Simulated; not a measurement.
# The hydrogen interstitial H_i (bond centre, by O) in LaOF (P4/nmm) at charge +1, part 2 of 2

Aim: the structure, spin and electronic states of H_i (bond centre, by O) in LaOF (P4/nmm) with charge +1. The model is a cell of 96 host atoms with 1 H put in.

Plane-wave PAW DFT, LDA; relaxation and single points of a defect supercell at fixed charge in a uniform background.

So far: The starting structure; Geometry, LDA.

### Step 3. Single point on the relaxed structure

Level of this step: plane-wave PAW DFT, LDA; single point of a charged defect supercell on the structure relaxed with LDA.

This run also reports how far each state near the gap is spread.

File qp1.point/input.yaml:

```yaml
crystal:
  checkpoint: "../qp1.relax_smeared.run"
  host: checkpoint
total_charge: 1
basis:
  ecutwfc: 420
  xc_grid: 2
hamiltonian:
  xc: lda
kpoints:
  mp_grid: { grid: [1, 1, 1] }
scf:
  occupations: { method: fermi_dirac, width: 0.01 }
  max_iter: 80
output:
  forces: true
  eigenvalues: true
  charged_corrections:
    epsilon: [3.78, 3.78, 3.33]
    static_epsilon: [17.99, 17.99, 12.96]
    defect_position: [0.4375, 0.5625, 0.303926]
  eigenstates: { localisation: true }
  populations: true
  band_densities: [{ bands: [v1, v1] }, { bands: [c1, c1] }]
  write_density: true
  write_potential: true
  volumetric_format: npy
  elf: true
checkpoint:
  write: "../qp1.point.run"
  compress: false
  write_wavefunctions: false
  write_every: 100000
```

Launch:

```sh
dft run input.yaml --threads 4 --pin off --max-ram 7536MiB --backend cpu --events-out ev --progress --plain --runs-dir out
```

Numbers of over 12 decimals in the logs are rounded to 6 here.

Output:

```text
[...]
crystal.checkpoint: the structure is that of <dir>, a `relax` run, at its step 17: its result, under lda at a charge of 1 e; 97 atoms read, 0 with a starting moment; no density is read with it (checkpoint.read); crystal.structure_sha256 for this input is
La: projections on atomic orbitals take those of the free atom [Kr 4d10] 4f0 5s2 5p6 5d1 6s2, of charge +0.00 (hamiltonian.pseudopotentials.projection_atoms); the dataset's partial waves leave at most 1.9e-5 of an orbital's norm unspanned inside its sphere
[...]
Crystal: 97 atoms, lattice volume = 1463.191 Å³
Basis set: ecut = 420 eV, 28555 PW (Γ), exchange–correlation on 160×160×160 points (8 copies of the dense FFT grid, shifted against one another)
Bands: 481, of which v1, the nominal top of the filled ones, is band 384 counted from 1 (383 counted from 0)
Symmetry: 1 space group operations
[...]
k-points: 1
[...]
SCF iter   1: F=—  HF=-237837.912561 eV  |F-HF|=—  |Δ(HF+E_count)|=         —  Δρ=1.49e-2  dr2=2.95e0  ethr=1.77e-3  ⟨swp⟩=10.0  Hψ=2042  notcnv=0
[...]
SCF iter  10: F=-237837.205468 eV  HF=-237837.205468 eV  |F-HF|=2.21e-8  |Δ(HF+E_count)|=   1.04e-8  Δρ=1.77e-6  dr2=3.69e-8  ethr=1.30e-11  ⟨swp⟩=52.0  Hψ=5445  notcnv=0
SCF 1 converged in 10 iterations: F = -237837.205468 eV  dr2 = 3.69e-8
[...]
SCF converged after 10 iterations
Free energy (F): -237837.205468 eV
[...]
Internal energy: -237837.205468 eV  (E = F + TS)
E sigma→0 (E₀):  -237837.205468 eV
Fermi energy:    10.750294 eV
[...]
--- Forces (eV/Å), atoms counted from 1 ---
  atom   1  La    -0.00022770    -0.00109793     0.00076162
  atom   2  La     0.00018970    -0.00110911     0.00042334
  [... 1 atom left out ...]
  atom   4  La    -0.00048867    -0.00091541    -0.00046668
  [... 21 atoms left out ...]
  atom  26  La     0.00073550     0.00144652    -0.00158150
  [... 3 atoms left out ...]
  atom  30  O      0.00046345    -0.00001097     0.00015072
  [... 1 atom left out ...]
  atom  32  O      0.00057743     0.00009269    -0.00034132
  [... 16 atoms left out ...]
  atom  49  La     0.00134623     0.00054472     0.00102983
  [... 27 atoms left out ...]
  atom  77  O      0.00116544    -0.00195306    -0.00001092
  [... 1 atom left out ...]
  atom  79  O      0.00008094    -0.00019795     0.00000110
  [... 13 atoms left out ...]
  atom  93  F     -0.00122330     0.00061127     0.00039304
  [... 1 atom left out ...]
  atom  95  F      0.00009114    -0.00018543    -0.00012335
  [... 1 atom left out ...]
  atom  97  H     -0.00094456     0.00069601    -0.00012543
  max |Σ_I F_I| component: 1.76e-5 eV/Å
[...]
F Makov-Payne    = n/a  (the rows are of the electrons' constant alone; dft place-levels tells what screens the charge)
[...]
--- Band table (eV) ---
[...]
--- Löwdin populations: 97 sites ---
  site symbol       q [e]
     0     La     10.0626
     1     La     10.0414
  [... 1 atom left out ...]
     3     La     10.0278
  [... 21 atoms left out ...]
    25     La     10.0578
  [... 3 atoms left out ...]
    29      O      6.4685
  [... 1 atom left out ...]
    31      O      6.4826
  [... 16 atoms left out ...]
    48     La     10.0278
  [... 27 atoms left out ...]
    76      O      6.5525
  [... 1 atom left out ...]
    78      O      6.5630
  [... 13 atoms left out ...]
    92      F      7.3959
  [... 1 atom left out ...]
    94      F      7.4053
  [... 1 atom left out ...]
    96      H      0.6629
  spilling = 0.002096 (of n_electrons = 768.000000)
--- Band densities, each state counted as filled ---
  window                                       electrons  max residual (eV)  cut levels
  bands: [v1, v1]                               2.000000             2.0e-9           0
  bands: [c1, c1]                               2.000000             5.0e-4           0
```

Run time: 23 s. Hardware: 4 threads of Intel Xeon Platinum 8488C (Sapphire Rapids), shared host; peak memory 2.3 GiB; 88 s of CPU time.

States next to the filling edge at the first k-point, on the run's own zero (eigenstates.tsv). The participation number counts the atoms that a state is spread over, of 97; bands count from 0.

| spin | band | energy (eV) | occupation | participation | largest share on | share |
| --- | --- | --- | --- | --- | --- | --- |
| both | 378 | 8.344 | 2.00 | 21.3 | O8 | 0.08 |
| both | 379 | 8.367 | 2.00 | 23.4 | O5 | 0.07 |
| both | 380 | 8.482 | 2.00 | 20.6 | O17 | 0.08 |
| both | 381 | 8.491 | 2.00 | 22.7 | O17 | 0.07 |
| both | 382 | 8.494 | 2.00 | 23.2 | O42 | 0.07 |
| both | 383 | 8.507 | 2.00 | 22.8 | O42 | 0.07 |
| both | 384 | 12.991 | 0.00 | 50.1 | La26 | 0.06 |
| both | 385 | 13.007 | 0.00 | 58.8 | La26 | 0.04 |
| both | 386 | 13.091 | 0.00 | 57.9 | La26 | 0.04 |
| both | 387 | 13.135 | 0.00 | 56.5 | La26 | 0.05 |
| both | 388 | 13.139 | 0.00 | 46.4 | La75 | 0.07 |

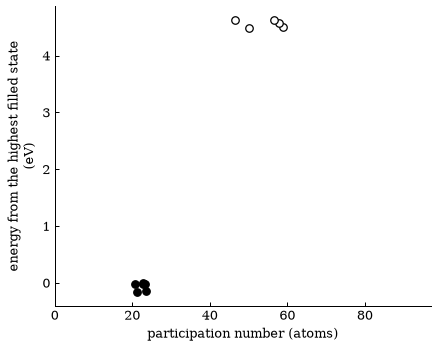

States next to the filling edge at the first k-point: energy against spread. Filled marks are occupied, open marks empty.

Under LDA at the zone centre alone, the highest filled state is spread over 23 of 97 atoms, and the lowest empty one, 4.48 eV above it, is spread over 50 of 97 atoms.

Löwdin populations of the atoms near the centre, and their excess over far atoms of the same element, which can also hold differences between inequivalent host sites (the log counts sites from 0):

| atom | distance from the centre (Å) | electrons | excess |
| --- | --- | --- | --- |
| H97 | 1.03 | 0.663 | - |
| O77 | 1.11 | 6.552 | 0.081 |
| La26 | 1.43 | 10.058 | -0.005 |
| O79 | 2.12 | 6.563 | 0.091 |
| O32 | 2.31 | 6.483 | 0.011 |
| F95 | 2.43 | 7.405 | 0.011 |
| La4 | 2.93 | 10.028 | -0.035 |
| O30 | 3.06 | 6.468 | -0.003 |

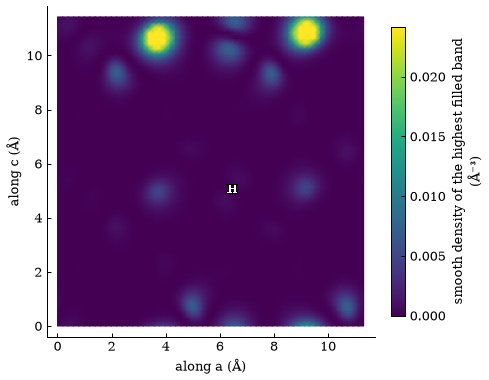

Smooth density of the highest filled band in the ac plane at fractional y = 0.562, through the centre, with atoms of H within 0.45 Å of it.

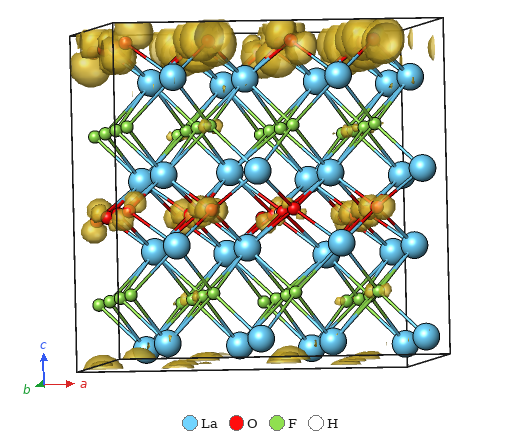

Surface of smooth density of the highest filled band = 0.0074 Å⁻³, which holds about 70 % of the integral of its size. Bonds to atoms that aren't drawn are left out. H lies hidden behind other atoms in this view.

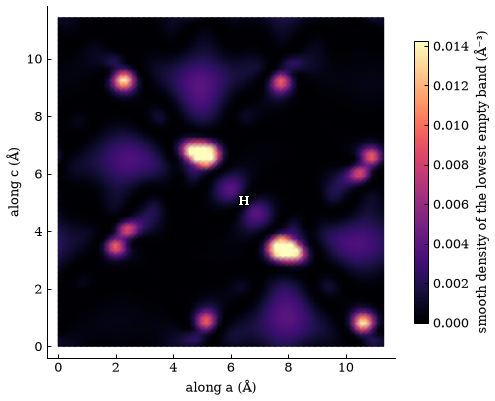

Smooth density of the lowest empty band in the ac plane at fractional y = 0.562, through the centre, with atoms of H within 0.45 Å of it.

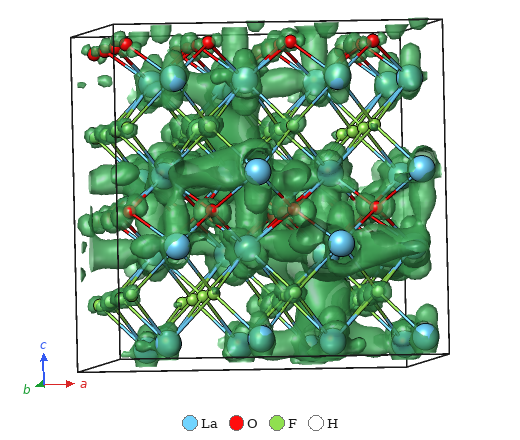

Surface of smooth density of the lowest empty band = 0.0025 Å⁻³, which holds about 70 % of the integral of its size. Bonds to atoms that aren't drawn are left out. H lies hidden behind other atoms in this view.

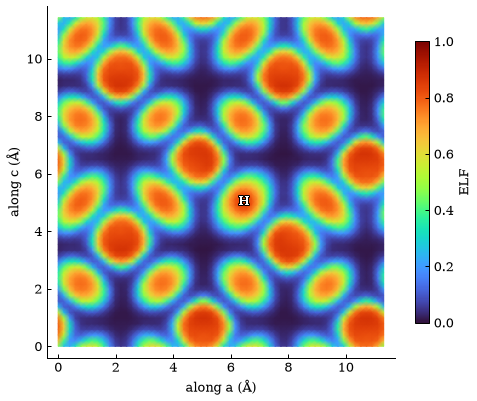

ELF in the ac plane at fractional y = 0.562, through the centre, with atoms of H within 0.45 Å of it. It is the smooth field of the valence electrons, not physical close to the nuclei.

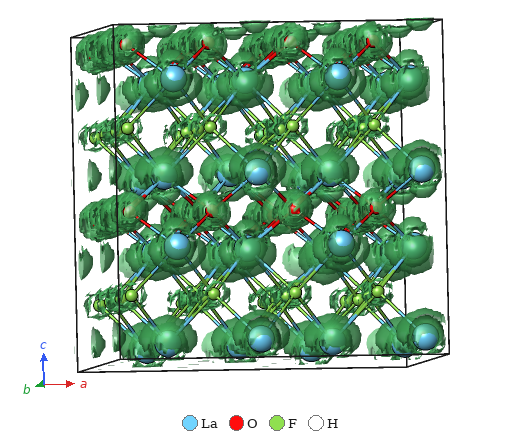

Surface of ELF = 0.81. Bonds to atoms that aren't drawn are left out. H lies hidden behind other atoms in this view.

From the caveats of place-levels on the LDA run of this state at the zone centre alone, each cut to its opening words:

- charge +1: it parts from the run at its places by a charge that spreads by about 4 Å along one vector (2 Å or more is wide), by its potential at epsilon [3.78, 3.78, [...]
- charge +1: its only k-point is the zone centre, where a defect's energies can be off by tenths of an eV or more
- charge +1: its displacements don't fall off away from the defect: farther atoms stand 0.017 Å off the host's places

### Step 4. Summary of results

```json
{
 "charge": "+1",
 "total moment": "none, the run has no spin polarisation",
 "energy gained in the first finished relaxation of this state as set up": "12.49 eV, from the start as set up",
 "largest displacement from the places given at the start": "1.03 Å",
 "neighbours of H97": "O 1.05, O 1.47, La 2.18, La 2.18, O 3.05, O 3.05, F 3.06, F 3.06 Å",
 "highest filled state at the first k-point": "spread over 23 of 97 atoms",
 "lowest empty state at the first k-point": "4.48 eV above it, spread over 50 of 97 atoms"
}
```

**Reading.** At charge +1 the cell relaxes by 12.49 eV from its start (a figure that depends in part on that start) in its first finished relaxation; after the last one (LDA) atoms stand up to 1.03 Å from the places given at the start; at the first k-point the highest filled state is spread over 23 of 97 atoms and the lowest empty one lies 4.48 eV above it. place-levels (LDA) holds charge +1 at 0 μB. The energy fell by 12.486 eV from the randomly displaced start; against the sites as typed, H97 ends farthest off, by 1.03 Å, once the mean shift is taken out. H97 ends 1.03 Å from where it was put, so the defect's name tells the start alone. Against a neutral run at the same places, place-levels reads the difference in charge as wide (4.00 Å where it is widest against the cell, wide from 1.96 Å); the carrier so read can be that of either run. Keep in mind: sampling at the zone centre alone can move energies of charged and open-shell states by tenths of an eV or more in cells of this size; LDA makes the gap too small and tends to spread out bound carriers; spin–orbit coupling, which can matter with heavy atoms, is left out.

[Logs are printed without paths, hosts, clocks, repeated set-up lines and the standing remarks that a program may print on its own settings, such as how far it seeks lower states.]

[Hosts, paths, dates, database ids (printed as entryN), source tags and the programs' standing remarks are cut or masked in the printed files.]

[A defect's name tells the site on which it was built; relaxed atoms can leave that site.]

[For some hosts the program warned that the k-mesh of the response run may be too coarse for force constants and the static dielectric constant; such warnings are not shown here.]
